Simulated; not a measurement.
# Sr: vibrational heat capacity

Sr (space group Im3̄m, No. 229), with a = 4.668 Å. The phonons behind the curve were computed with PBEsol by density-functional perturbation theory on 4 × 4 × 4 wavevectors (a plane-wave cutoff of 420 eV and 12 × 12 × 12 k-points), at the computed lattice constants.

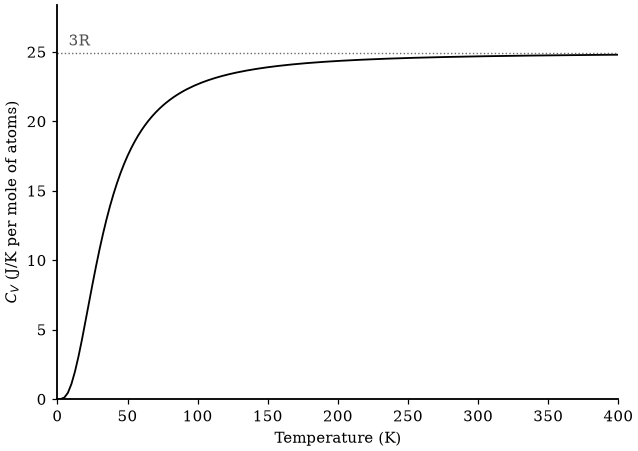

At 300 K the heat capacity is 24.7 J/K per mole of atoms, 99 % of the classical 3R = 24.9. Half of 3R is reached at 34 K and 90 % at 95 K. The highest phonon frequency is 108 cm⁻¹, which corresponds to 155 K: far below that temperature the stiffest modes are hardly excited. The calculation is harmonic and at constant volume, so a measured heat capacity at constant pressure lies somewhat higher at high temperature.

This is not the usual form of Sr, which has the space group Fm3̄m.

The run (DFPT phonons, PBEsol, Sr, 1 atom, k-mesh 12×12×12, cutoff 420 eV, q-mesh 4×4×4) took 24 s on 4 threads of AMD EPYC 9R45 (Zen 5), shared host.
